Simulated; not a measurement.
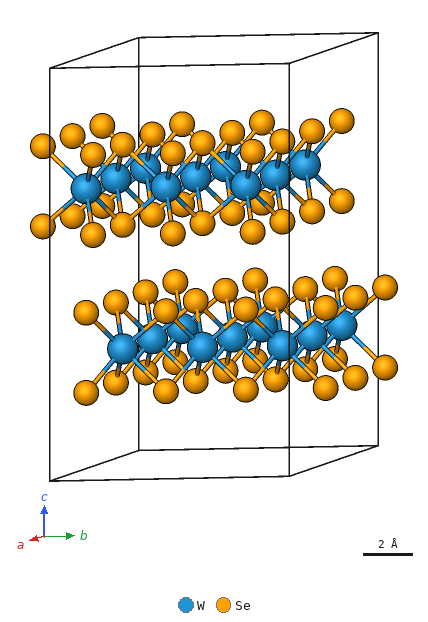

Figure 1. The structure (ball-and-stick view of the cell of the calculation, with the vacuum cut short, seen slightly off an axis; bonded neighbours outside the cell are drawn too). An atom can appear more than once, as a periodic image.

**Single-point calculation of WSe2 (part 1 of 2)**

WSe2 (54 atoms in the cell), computed with DFT PBE, scalar-relativistic, plane waves, PAW, no spin polarisation.

The structure derives from a Materials Project entry.

Input:
```yaml
crystal:
  lattice:
    - [9.95356, 0.0, 0.0]
    - [-4.97678, 8.620036, 0.0]
    - [0.0, 0.0, 24.068519]
  atoms:
    - { symbol: W, position: [0.222222, 0.111111, 0.141538] }
    - { symbol: W, position: [0.222222, 0.444444, 0.141538] }
    - { symbol: W, position: [0.222222, 0.777778, 0.141538] }
    - { symbol: W, position: [0.555556, 0.111111, 0.141538] }
    - { symbol: W, position: [0.555556, 0.444444, 0.141538] }
    - { symbol: W, position: [0.555556, 0.777778, 0.141538] }
    - { symbol: W, position: [0.888889, 0.111111, 0.141538] }
    - { symbol: W, position: [0.888889, 0.444444, 0.141538] }
    - { symbol: W, position: [0.888889, 0.777778, 0.141538] }
    - { symbol: W, position: [0.111111, 0.222222, 0.858462] }
    - { symbol: W, position: [0.111111, 0.555556, 0.858462] }
    - { symbol: W, position: [0.111111, 0.888889, 0.858462] }
    - { symbol: W, position: [0.444444, 0.222222, 0.858462] }
    - { symbol: W, position: [0.444444, 0.555556, 0.858462] }
    - { symbol: W, position: [0.444444, 0.888889, 0.858462] }
    - { symbol: W, position: [0.777778, 0.222222, 0.858462] }
    - { symbol: W, position: [0.777778, 0.555556, 0.858462] }
    - { symbol: W, position: [0.777778, 0.888889, 0.858462] }
    - { symbol: Se, position: [0.111111, 0.222222, 0.210594] }
    - { symbol: Se, position: [0.111111, 0.555556, 0.210594] }
    - { symbol: Se, position: [0.111111, 0.888889, 0.210594] }
    - { symbol: Se, position: [0.444444, 0.222222, 0.210594] }
    - { symbol: Se, position: [0.444444, 0.555556, 0.210594] }
    - { symbol: Se, position: [0.444444, 0.888889, 0.210594] }
    - { symbol: Se, position: [0.777778, 0.222222, 0.210594] }
    - { symbol: Se, position: [0.777778, 0.555556, 0.210594] }
    - { symbol: Se, position: [0.777778, 0.888889, 0.210594] }
    - { symbol: Se, position: [0.222222, 0.111111, 0.927562] }
    - { symbol: Se, position: [0.222222, 0.444444, 0.927562] }
    - { symbol: Se, position: [0.222222, 0.777778, 0.927562] }
    - { symbol: Se, position: [0.555556, 0.111111, 0.927562] }
    - { symbol: Se, position: [0.555556, 0.444444, 0.927562] }
    - { symbol: Se, position: [0.555556, 0.777778, 0.927562] }
    - { symbol: Se, position: [0.888889, 0.111111, 0.927562] }
    - { symbol: Se, position: [0.888889, 0.444444, 0.927562] }
    - { symbol: Se, position: [0.888889, 0.777778, 0.927562] }
    - { symbol: Se, position: [0.111111, 0.222222, 0.072438] }
    - { symbol: Se, position: [0.111111, 0.555556, 0.072438] }
    - { symbol: Se, position: [0.111111, 0.888889, 0.072438] }
    - { symbol: Se, position: [0.444444, 0.222222, 0.072438] }
    - { symbol: Se, position: [0.444444, 0.555556, 0.072438] }
    - { symbol: Se, position: [0.444444, 0.888889, 0.072438] }
    - { symbol: Se, position: [0.777778, 0.222222, 0.072438] }
    - { symbol: Se, position: [0.777778, 0.555556, 0.072438] }
    - { symbol: Se, position: [0.777778, 0.888889, 0.072438] }
    - { symbol: Se, position: [0.222222, 0.111111, 0.789406] }
    - { symbol: Se, position: [0.222222, 0.444444, 0.789406] }
    - { symbol: Se, position: [0.222222, 0.777778, 0.789406] }
    - { symbol: Se, position: [0.555556, 0.111111, 0.789406] }
    - { symbol: Se, position: [0.555556, 0.444444, 0.789406] }
    - { symbol: Se, position: [0.555556, 0.777778, 0.789406] }
    - { symbol: Se, position: [0.888889, 0.111111, 0.789406] }
    - { symbol: Se, position: [0.888889, 0.444444, 0.789406] }
    - { symbol: Se, position: [0.888889, 0.777778, 0.789406] }
basis:
  ecutwfc: 420
  fft_grid_basis: typed
kpoints:
  mp_grid: { grid: [3, 3, 1] }
hamiltonian:
  xc: pbe
  pseudopotentials: { kind: paw }
scf:
  occupations: { method: gaussian, width: 0.05 }
output:
  forces: true
  stress: false
  eigenvalues: true
  bader: false
  write_density: true
  volumetric_format: npy
```

Run on 8 threads of AMD EPYC (Zen 3), 32 GiB of memory available, shared host.

Run as:
```bash
dft run input.yaml --threads 8 --pin off --max-ram 16384MiB --backend cpu --events-out ev --progress --plain --runs-dir out
```

What the program printed:
```
Warning: the atoms were moved onto the symmetric positions of the space group found under crystal.symmetry.tolerance 1.0e-5 (fractional; no operation is sought that the atoms, as they stand in a round, miss by more than twice it, and no atom is moved by as much as it), and the run uses the moved positions. Before a round's move an operation carried an atom to 1.33e-5 Å from where it should land, the largest such distance. Atom 4 (counting from 0) moved farthest, by 7.66e-6 Å; the longest move in fractions of the cell, of whichever atom, is 0.06 of the tolerance, in 1 round. To run the atoms as typed, lower crystal.symmetry.tolerance until the operations that they miss are no longer found, or set crystal.symmetry.detect: false (a key that needs symmetry detection or time reversal refuses this as the deck is read). The positions used, in the order of the run's atom list: position: [0.22222222222222224, 0.11111111111111112, 0.141538]; position: [0.22222222222222224, 0.4444444444444445, 0.141538]; position: [0.22222222222222224, 0.7777777777777778, 0.141538]; position: [0.5555555555555556, 0.11111111111111112, 0.141538]; position: [0.5555555555555556, 0.4444444444444445, 0.141538]; position: [0.5555555555555556, 0.7777777777777778, 0.141538]; position: [0.888888888888889, 0.11111111111111112, 0.141538]; position: [0.888888888888889, 0.4444444444444445, 0.141538]; position: [0.888888888888889, 0.7777777777777778, 0.141538]; position: [0.11111111111111112, 0.22222222222222224, 0.858462]; position: [0.11111111111111112, 0.5555555555555556, 0.858462]; position: [0.11111111111111112, 0.888888888888889, 0.858462]; position: [0.4444444444444445, 0.22222222222222224, 0.858462]; position: [0.4444444444444445, 0.5555555555555556, 0.858462]; position: [0.4444444444444445, 0.888888888888889, 0.858462]; position: [0.7777777777777778, 0.22222222222222224, 0.858462]; position: [0.7777777777777778, 0.5555555555555556, 0.858462]; position: [0.7777777777777778, 0.888888888888889, 0.858462]; position: [0.11111111111111112, 0.22222222222222224, 0.210594]; position: [0.11111111111111112, 0.5555555555555556, 0.210594]; position: [0.11111111111111112, 0.888888888888889, 0.210594]; position: [0.4444444444444445, 0.22222222222222224, 0.210594]; position: [0.4444444444444445, 0.5555555555555556, 0.210594]; position: [0.4444444444444445, 0.888888888888889, 0.210594]; position: [0.7777777777777778, 0.22222222222222224, 0.210594]; position: [0.7777777777777778, 0.5555555555555556, 0.210594]; position: [0.7777777777777778, 0.888888888888889, 0.210594]; position: [0.22222222222222224, 0.11111111111111112, 0.927562]; position: [0.22222222222222224, 0.4444444444444445, 0.927562]; position: [0.22222222222222224, 0.7777777777777778, 0.927562]; position: [0.5555555555555556, 0.11111111111111112, 0.927562]; position: [0.5555555555555556, 0.4444444444444445, 0.927562]; position: [0.5555555555555556, 0.7777777777777778, 0.927562]; position: [0.888888888888889, 0.11111111111111112, 0.927562]; position: [0.888888888888889, 0.4444444444444445, 0.927562]; position: [0.888888888888889, 0.7777777777777778, 0.927562]; position: [0.11111111111111112, 0.22222222222222224, 0.072438]; position: [0.11111111111111112, 0.5555555555555556, 0.072438]; position: [0.11111111111111112, 0.888888888888889, 0.072438]; position: [0.4444444444444445, 0.22222222222222224, 0.072438]; position: [0.4444444444444445, 0.5555555555555556, 0.072438]; position: [0.4444444444444445, 0.888888888888889, 0.072438]; position: [0.7777777777777778, 0.22222222222222224, 0.072438]; position: [0.7777777777777778, 0.5555555555555556, 0.072438]; position: [0.7777777777777778, 0.888888888888889, 0.072438]; position: [0.22222222222222224, 0.11111111111111112, 0.789406]; position: [0.22222222222222224, 0.4444444444444445, 0.789406]; position: [0.22222222222222224, 0.7777777777777778, 0.789406]; position: [0.5555555555555556, 0.11111111111111112, 0.789406]; position: [0.5555555555555556, 0.4444444444444445, 0.789406]; position: [0.5555555555555556, 0.7777777777777778, 0.789406]; position: [0.888888888888889, 0.11111111111111112, 0.789406]; position: [0.888888888888889, 0.4444444444444445, 0.789406]; position: [0.888888888888889, 0.7777777777777778, 0.789406]; The lattice was moved too: crystal.lattice keeps the space group found at crystal.symmetry.tolerance 1.0e-5 only nearly: the operation that it misses by the most changes a squared length by the fraction 3.66e-8. The run uses the lattice that is a stretch of the typed one, with no rotation, onto the one that keeps every operation to a double's rounding (on a very oblique basis the stretch itself rounds by more); the deck's lattice vector that moved farthest moved by 1.05e-7 Å. To run the lattice as typed, set crystal.symmetry.tolerance under 3.65e-8, the least fraction by which an operation that the lattice misses changes a squared length (the same key also sets how far an atom may lie from its image, so lowering it can lose operations that the atoms keep only within it), or set crystal.symmetry.detect: false, as for the atoms. crystal.lattice made exact, in Å and degrees: [[9.953560105024266, 0.0, 0.0], [-4.976780052512133, 8.620035909046319, 0.0], [0.0, 0.0, 24.068519]]. Pasted over the deck's crystal.lattice, beside positions in fractional coordinates, it runs the same cell (given as lengths and angles, that cell in the form's own orientation, a rigid turn of the misfit's size from the one run here, for which a checkpoint.post_process_only pass over this run's state can be refused: where this run relaxes nothing, give such a pass this deck's own crystal.lattice, as typed; behind a relaxation, as crystal.lattice, the state's own cell, identity.cell in its checkpoint.json), and a matrix so pasted ends this notice, except on a very skew basis of the lattice, where the rounding of the pasted numbers themselves can read as a misfit: the cell is then moved again, and that move is told again. The lattice as run is in this notice's lattice.as_run_ang field (Run.prep()["deck_notices"] in Python, the deck_notice line of an events file, deck_notices of dft run --dry-run=json, or deck_notices in record.json in the deck's checkpoint.write directory).
Engine: dft, x86_64-unknown-linux-gnu
Pseudopotentials: kind: paw
Pseudopotential: W, paw, valence charge 14, recommended cutoff 420 eV (normal), W.paw
Pseudopotential: Se, paw, valence charge 16, recommended cutoff 420 eV (normal), Se.paw
Functional definition: PBE
  parameter kappa = 0.804
  parameter beta = 0.06672455060314922
  exchange = pbe_x(kappa = kappa, mu = beta*pi^2/3)
  correlation = pbe_c(beta = beta)
Crystal: 54 atoms, lattice volume = 2065.080 Å³
Basis set: ecut = 420 eV, 40437 PW (Γ), exchange–correlation on 144×144×324 points (8 copies of the dense FFT grid, shifted against one another)
Bands: 497, of which v1, the nominal top of the filled ones, is band 414 counted from 1 (413 counted from 0)
Symmetry: 108 space group operations
Space group: P-3m1 (ITA 164), of the structure as read, at distance tolerance 1.3e-4 Å
k-points: 3 of 9
Non-local potential: W, projectors of the file, l = 0: 3, l = 1: 2, l = 2: 2, l = 3: 1
Non-local potential: Se, projectors of the file, l = 0: 2, l = 1: 2, l = 2: 3, l = 3: 1
PAW form: soft (Blöchl's): semilocal exchange-correlation on the pseudo side does not see the compensation charge
PAW one-centre angular grid: W, 590 points (default); XC on 64 Gauss nodes
PAW one-centre angular grid: Se, 590 points (default); XC on 64 Gauss nodes
Initial density: superposition of atomic densities (neutral atoms: chi_scale 0, normalization atom), corrected by the library's trained network
Initial wavefunctions: pseudopotential atomic-orbital guess
Functional: x = pbe(κ = 0.804, μ = 0.2195149727645171), c = pbe(β = 0.06672455060314922)
SCF iter   1: F=—  HF=-383843.645573 eV  |F-HF|=—  |Δ(HF+E_count)|=         —  Δρ=3.46e-3  dr2=4.60e-1  ethr=1.77e-3  ⟨swp⟩=7.3  Hψ=5778  notcnv=0  defer=13
preconditioner: auto → Resta (q_TF=auto, 2.343 Å⁻¹)  ε∞=4.0  [insulator: Δε(μ)=1.445 eV  Ē_g=8.562 eV  σ=0.050 eV  W_gap=1.00  n_scr=472 (ndim 8)  ℏωp=14.7 eV  f_vac=0.459  D(μ)=0.00/eV (n_scr^D=0)  ε∞_Penn≈4.0  vacuum switching on, ρ_ref=5.3e-3 e/Å³]
SCF iter   2: F=—  HF=-383843.688211 eV  |F-HF|=—  |Δ(HF+E_count)|=   4.26e-2  Δρ=2.04e-3  dr2=1.64e-1  ethr=5.56e-5  ⟨swp⟩=2.0  Hψ=2184  notcnv=0  defer=230
SCF iter   3: F=—  HF=-383843.693897 eV  |F-HF|=—  |Δ(HF+E_count)|=   5.69e-3  Δρ=1.35e-3  dr2=1.59e-2  ethr=1.99e-5  ⟨swp⟩=2.0  Hψ=1603  notcnv=0  defer=179
automatic band count: iteration 3 solves 480 bands in place of 497: the levels show a gap, and the empty bands left out lie too high to hold charge; the band table lists the bands solved (type scf.n_extra_bands for more)
SCF iter   4: F=—  HF=-383843.715516 eV  |F-HF|=—  |Δ(HF+E_count)|=   2.16e-2  Δρ=2.84e-4  dr2=2.38e-3  ethr=1.92e-6  ⟨swp⟩=3.7  Hψ=2242  notcnv=0  defer=179
SCF iter   5: F=—  HF=-383843.716041 eV  |F-HF|=—  |Δ(HF+E_count)|=   5.26e-4  Δρ=7.11e-5  dr2=1.54e-4  ethr=2.87e-7  ⟨swp⟩=2.7  Hψ=2077  notcnv=0  defer=179
SCF iter   6: F=—  HF=-383843.715942 eV  |F-HF|=—  |Δ(HF+E_count)|=   9.97e-5  Δρ=2.87e-5  dr2=3.15e-5  ethr=1.87e-8  ⟨swp⟩=2.0  Hψ=2449  notcnv=0  defer=179
SCF iter   7: F=—  HF=-383843.715895 eV  |F-HF|=—  |Δ(HF+E_count)|=   4.69e-5  Δρ=1.04e-5  dr2=6.87e-6  ethr=3.80e-9  ⟨swp⟩=2.0  Hψ=1850  notcnv=0  defer=179
SCF iter   8: F=—  HF=-383843.715898 eV  |F-HF|=—  |Δ(HF+E_count)|=   2.79e-6  Δρ=2.28e-6  dr2=2.48e-7  ethr=8.30e-10  ⟨swp⟩=2.0  Hψ=1739  notcnv=0  defer=179
SCF iter   9: F=-383843.715898 eV  HF=-383843.715898 eV  |F-HF|=2.16e-8  |Δ(HF+E_count)|=   2.62e-7  Δρ=6.34e-7  dr2=1.46e-8  ethr=1.21e-11  ⟨swp⟩=11.3  Hψ=6221  notcnv=0
SCF 1 converged in 9 iterations: F = -383843.715898 eV  dr2 = 1.46e-8
  greatest PAW one-centre occupation: 1.000 electrons in one spin orbital (limit 2), on the Se atom at site 44 (counted from 0), in its partial waves of l = 2
```

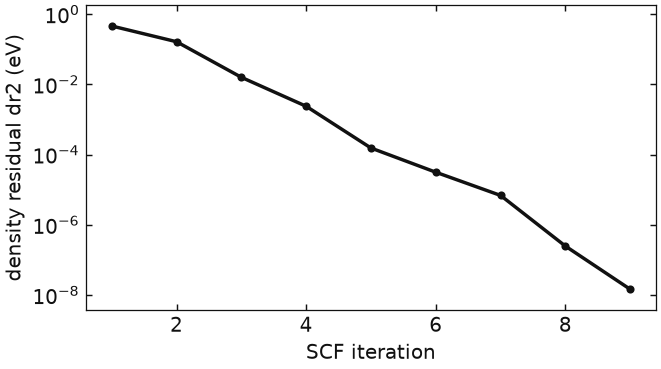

Figure 2. Convergence of the self-consistent field: density residual dr2 against the SCF iteration. The residual falls at every step.

```
SCF converged after 9 iterations
Free energy (F): -383843.715898 eV
Harris-Foulkes:  -383843.715898 eV  (|F-HF|=2.16e-8)
Internal energy: -383843.715898 eV  (E = F + TS)
E sigma→0 (E₀):  -383843.715898 eV
Fermi energy:    5.079667 eV
--- Per-component energies (eV) ---
  E_band       = -22045.293550
  E_kinetic    = 12395.054225
  E_local      = -742480.101846  (includes V_loc(G=0)·N_el)
  E_nonlocal   = -21417.702850
  E_hartree    = 365845.731082
  E_xc         = -8568.802135
  E_vxc        = -7849.939349  (∫ρ·V_xc dr)
  E_paw        = -222940.387946  (= ΣΔE_a)
  E_vpaw       = 5616.036459  (= ΣTr[D̂ρ^β])
  E_aug_tail   = -0.022282  (compensation charges beyond the density's cutoff)
  E_ewald      = 233322.515855
  E_smearing   = -0.000000  (= −TS)
  E_closure    = 0.000000  (closes the sum)
  Σ components = -383843.715898   (vs F -383843.715898, Δ=0.00e0)
```

Run time: the run behind this (54 atoms in its input) took 30 s on 8 threads of AMD EPYC 7R43 (Zen 3). The machine was shared with other jobs. The program was a development build.
